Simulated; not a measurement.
# CaO (Lime): under pressure, part 4 of 4

The task, for CaO (Lime): follow cell and modes under pressure.

DFT PBEsol, scalar-relativistic, plane waves, PAW. The steps go on from the part before.

## 5. Phonons at Γ at 15 GPa

input.yaml reads:

```yaml
crystal:
  lattice:
    - [0.0, 2.3027515667, 2.3027515667]
    - [2.3027515667, 0.0, 2.3027515667]
    - [2.3027515667, 2.3027515667, 0.0]
  atoms:
    - { symbol: Ca, position: [0.0, 0.0, 0.0] }
    - { symbol: O, position: [0.5, 0.5, 0.5] }
basis:
  ecutwfc: 420
kpoints:
  mp_grid: { grid: [8, 8, 8] }
hamiltonian:
  xc: pbesol
scf:
  occupations: { method: fixed }
output:
  eigenvalues: true
phonons:
  method: dfpt
  dielectric: true
  rigid_motions: translations
  eigenvectors: true
```

Run with:

```bash
$ dft run input.yaml --threads 1 --pin off --max-ram 2560MiB --backend cpu --events-out ev --progress --plain --runs-dir out
```

Log:

```text
Warning: RAYON_NUM_THREADS=1 ignored (pool sized by the plan → 1); use --threads N
Engine: dft, aarch64-unknown-linux-gnu
Pseudopotentials: kind: paw
Pseudopotential: Ca, paw, valence charge 10, recommended cutoff 420 eV (normal), Ca.paw
Pseudopotential: O, paw, valence charge 6, recommended cutoff 420 eV (normal), O.paw
Functional definition: PBEsol
  exchange = pbesol_x
  correlation = pbesol_c
Crystal: 2 atoms, lattice volume = 24.421 Å³
Basis set: ecut = 420 eV, 531 PW (Γ), exchange–correlation on 48×48×48 points (8 copies of the dense FFT grid, shifted against one another)
Bands: 12, of which v1, the nominal top of the filled ones, is band 8 counted from 1 (7 counted from 0)
Symmetry: 48 space group operations
k-points: 59 of 512 (irreducible under 8 space group operations, time reversal used)
Non-local potential: Ca, projectors of the file, l = 0: 3, l = 1: 2, l = 2: 2
Non-local potential: O, projectors of the file, l = 0: 2, l = 1: 2, l = 2: 1
PAW form: soft (Blöchl's): semilocal exchange-correlation on the pseudo side does not see the compensation charge
PAW frozen core: Ca, regenerated for the run's functional, and the local potential with it (the file was generated under x = pbe(κ = 0.804, μ = 0.2195149727645171), c = pbe(β = 0.06672455060314922))
PAW frozen core: O, regenerated for the run's functional, and the local potential with it (the file was generated under x = pbe(κ = 0.804, μ = 0.2195149727645171), c = pbe(β = 0.06672455060314922))
PAW one-centre angular grid: Ca, 110 points (default); XC on 64 Gauss nodes
PAW one-centre angular grid: O, 110 points (default); XC on 64 Gauss nodes
Initial density: superposition of atomic densities (neutral atoms: chi_scale 0, normalization atom), corrected by the library's trained network
Initial wavefunctions: pseudopotential atomic-orbital guess
Functional: x = pbesol(κ = 0.804, μ = 0.12345679012345678), c = pbesol(β = 0.046)
SCF iter   1: F=—  HF=-2358.006039 eV  |F-HF|=—  |Δ(HF+E_count)|=         —  Δρ=1.60e-2  dr2=5.55e-2  ethr=1.77e-3  ⟨swp⟩=4.9  Hψ=4234  notcnv=0  defer=20
preconditioner: auto → none  [insulator: Δε(μ)=3.232 eV  Ē_g=18.450 eV  n_scr=8 (ndim 8)  ℏωp=28.1 eV  f_vac=0.000  ε∞_Penn≈3.3]
SCF iter   2: F=—  HF=-2357.999443 eV  |F-HF|=—  |Δ(HF+E_count)|=   6.60e-3  Δρ=1.25e-2  dr2=3.14e-2  ethr=3.47e-4  ⟨swp⟩=2.0  Hψ=1527  notcnv=0  defer=105
SCF iter   3: F=—  HF=-2357.991492 eV  |F-HF|=—  |Δ(HF+E_count)|=   7.95e-3  Δρ=1.33e-3  dr2=3.43e-4  ethr=1.96e-4  ⟨swp⟩=2.0  Hψ=1008  notcnv=0  defer=113
SCF iter   4: F=—  HF=-2357.991445 eV  |F-HF|=—  |Δ(HF+E_count)|=   4.70e-5  Δρ=3.32e-4  dr2=7.78e-6  ethr=2.14e-6  ⟨swp⟩=2.1  Hψ=1242  notcnv=0  defer=113
SCF iter   5: F=—  HF=-2357.991448 eV  |F-HF|=—  |Δ(HF+E_count)|=   3.67e-6  Δρ=6.39e-5  dr2=8.61e-7  ethr=4.87e-8  ⟨swp⟩=2.1  Hψ=910  notcnv=0
SCF iter   6: F=—  HF=-2357.991448 eV  |F-HF|=—  |Δ(HF+E_count)|=   5.96e-8  Δρ=5.01e-6  dr2=2.40e-9  ethr=5.38e-9  ⟨swp⟩=2.7  Hψ=1090  notcnv=0
SCF iter   7: F=-2357.991448 eV  HF=-2357.991448 eV  |F-HF|=2.27e-12  |Δ(HF+E_count)|=  5.59e-10  Δρ=3.28e-7  dr2=1.33e-11  ethr=1.00e-12  ⟨swp⟩=7.1  Hψ=4223  notcnv=0
SCF 1 converged in 7 iterations: F = -2357.991448 eV  dr2 = 1.33e-11
DFPT response loops at Γ: preconditioner auto → none (the input reference at scf.mixing.eps_inf says where Resta's filter doesn't serve); β = 0.50; Broyden in place of MSR1
SCF converged after 7 iterations
Free energy (F): -2357.991448 eV
Harris-Foulkes:  -2357.991448 eV  (|F-HF|=2.27e-12)
Internal energy: -2357.991448 eV  (E = F + TS)
E sigma→0 (E₀):  -2357.991448 eV
Fermi energy:    9.052037 eV
--- Per-component energies (eV) ---
  E_band       = -74.677762
  E_kinetic    = 459.717966
  E_local      = -822.514081  (includes V_loc(G=0)·N_el)
  E_nonlocal   = 113.362206
  E_hartree    = 271.903890
  E_xc         = -211.893349
  E_vxc        = -268.152555  (∫ρ·V_xc dr)
  E_paw        = -989.506563  (= ΣΔE_a)
  E_vpaw       = -100.901623  (= ΣTr[D̂ρ^β])
  E_aug_tail   = 0.002454  (compensation charges beyond the density's cutoff)
  E_ewald      = -1179.218055
  E_core_change = 0.154082  (= ΣΔE_core)
  E_smearing   = -0.000000  (= −TS)
  E_closure    = 0.000000  (closes the sum)
  Σ components = -2357.991448   (vs F -2357.991448, Δ=0.00e0)
--- Band table (eV; the first three rows and the last of 59) ---
  k-point 0: bands = ["-27.8523", "-8.5743", "-8.5743", "-8.5743", "-6.6221", "9.0520", "9.0520", "9.0520", "14.7465", "15.5390", "15.5390", "15.5390"]
  k-point 1: bands = ["-27.8253", "-8.9995", "-8.5854", "-8.5854", "-6.1982", "8.4648", "8.7857", "8.7857", "15.4006", "15.5587", "15.8527", "15.8527"]
  k-point 2: bands = ["-27.7595", "-9.7044", "-8.6116", "-8.6116", "-5.4935", "7.3337", "8.2237", "8.2237", "15.6192", "16.6819", "16.6819", "16.9802"]
  k-point 58: bands = ["-27.6079", "-9.3659", "-9.2356", "-9.2356", "-5.6744", "7.5379", "8.0061", "8.0061", "15.6905", "15.6905", "18.3899", "19.5403"]
--- Phonons (Γ-DFPT): 2 representative perturbations + reference, on 59 of 512 k-points (Σ response iterations 7) ---
  k mesh reduced under 8 symmetry operations, with k and −k counted as one. Each operation leaves every solved perturbation unchanged. A smaller set is not considered because the run solves the response to a homogeneous field
  ASR residual: 5.948e-5 → 0.000e0 eV/Å²; symmetrization residual: 4.201e-7 eV/Å²
  ASR residual per site (eV/Å²): 5.95e-5 8.72e-6
  Γ frequencies (cm⁻¹): 0.00 0.00 0.00 347.24 347.24 347.24
  ε∞ (high-frequency dielectric tensor):
        3.928336    -0.000000     0.000000
        0.000000     3.928336    -0.000000
        0.000000     0.000000     3.928336
  ε⁰ (static dielectric tensor: ions relaxed, cell fixed):
       12.386691    -0.000000    -0.000000
        0.000000    12.386691    -0.000000
       -0.000000     0.000000    12.386691
  ε⁰ − ε∞ (ionic part):
        8.458355    -0.000000    -0.000000
       -0.000000     8.458355     0.000000
       -0.000000     0.000000     8.458355
  softest optical mode at Γ: 347.24 cm⁻¹; the repairs (sum rule, projections) moved no ω² at Γ by more than (0.67 cm⁻¹)²
  Born effective charges Z* (e; rows j = field, columns β = displacement):
    site 0:
         2.40574    0.00000   -0.00000
        -0.00000    2.40574    0.00000
         0.00000   -0.00000    2.40574
    site 1:
        -2.40574   -0.00000    0.00000
         0.00000   -2.40574   -0.00000
         0.00000    0.00000   -2.40574
  Z* charge neutrality: 2.130e-6 e pre-enforcement
  k-mesh period / interband length: 26.1 Å / 1.29 Å = 20.23 at k = (0.0000, 0.0000, 0.0000), direct gap 5.694 eV — 14 or more, which is no proof of convergence
  optical modes at Γ without the LO–TO term, one row a degenerate level:
      ω (cm⁻¹)  modes    IR ((D/Å)²/amu)
        347.24      3            35.0322
  optical modes at Γ + LO–TO along q̂ = [1.0000, 0.0000, 0.0000]:
      ω (cm⁻¹)  modes    IR ((D/Å)²/amu)
        347.24      2            23.3548
        616.59      1            11.6774
  optical modes at Γ + LO–TO along q̂ = [0.0000, 1.0000, 0.0000]:
      ω (cm⁻¹)  modes    IR ((D/Å)²/amu)
        347.24      2            23.3548
        616.59      1            11.6774
  optical modes at Γ + LO–TO along q̂ = [0.0000, 0.0000, 1.0000]:
      ω (cm⁻¹)  modes    IR ((D/Å)²/amu)
        347.24      2            23.3548
        616.59      1            11.6774
```

Wall time 15 s (1 thread of Arm Neoverse N1, shared host); peak memory 0.35 GiB.

Optical levels at the zone centre, without the three acoustic modes and without the macroscopic field of LO modes (i: imaginary):

```tsv
cm⁻¹	modes	IR intensity ((D/Å)²/amu)
347	3	35.03
```

Diagonal Born charges in e, distinct sites:

```tsv
atom	Z*xx	Z*yy	Z*zz	mean
Ca1	2.41	2.41	2.41	2.41
O2	-2.41	-2.41	-2.41	-2.41
```

Each polar mode adds Δε = (4.92064×10⁷/V)·S/ν² along x (S its oscillator strength in e²/amu, ν in cm⁻¹, V = 24.42 Å³):

```tsv
ν (cm⁻¹)	S_xx	Δε
347.2	0.5062	8.46
```

The sum is 8.46; with ε∞,xx = 3.93 that makes 12.39, and the run's static tensor has 12.39.

For a wave vector along x the longitudinal modes lie at 617 cm⁻¹. The Lyddane–Sachs–Teller product Π(ν_LO/ν_TO)² = 3.15 matches ε0/ε∞ = 3.15.

## 6. Pressure by pressure

– marks what wasn't computed in this session; modes, where two pressures or more have them, stand by rank, without the LO field. With fixed occupations a gap that closes under pressure can go unseen.

|  | 0 GPa | 5 GPa | 15 GPa |
| --- | --- | --- | --- |
| volume (Å³/atom) | 13.54 | 13.02 | 12.21 |
| gap on the mesh (eV) | 3.54 | 3.52 | 3.46 |
| ε∞, mean | 3.86 | 3.88 | 3.93 |
| ε0, mean | 15.7 | 14.1 | 12.4 |
| mode 1 (cm⁻¹) | 273 | 302 | 347 |

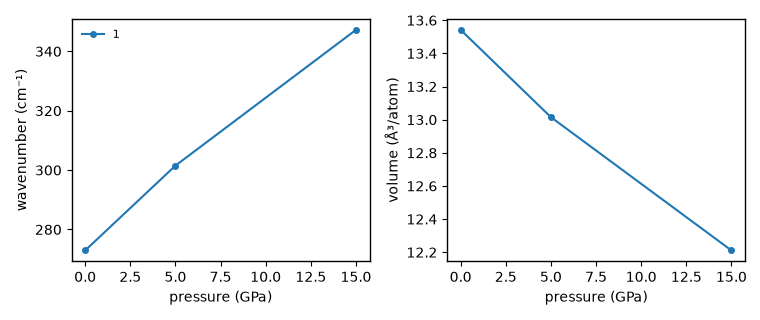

Optical modes at Γ by rank (imaginary ones below zero) and volume.

## 7. Results

The summary covers parts 1 to 4.

```
                                           quantity                  value
 optical modes at Γ (without the LO field) at 5 GPa               302 cm⁻¹
                      ε∞, principal values at 5 GPa                   3.88
optical modes at Γ (without the LO field) at 15 GPa               347 cm⁻¹
                     ε∞, principal values at 15 GPa                   3.93
                                   volume at 15 GPa  0.902 of that at rest
```

**Reading.** All optical modes at Γ at 5 GPa are real, so no distortion that keeps the cell lowers the energy to second order; that says nothing of other wave vectors. At 15 GPa the volume is 9.8 % smaller. The gap on the mesh goes from 3.54 to 3.46 eV. From 0 to 15 GPa the highest mode moves by +74 cm⁻¹ and the lowest goes from 273 to 347 cm⁻¹. Other phases may be more stable at such pressures.

These are semilocal Kohn-Sham gaps, which aren't the measured quantity. Such gaps usually fall short of the measured ones.
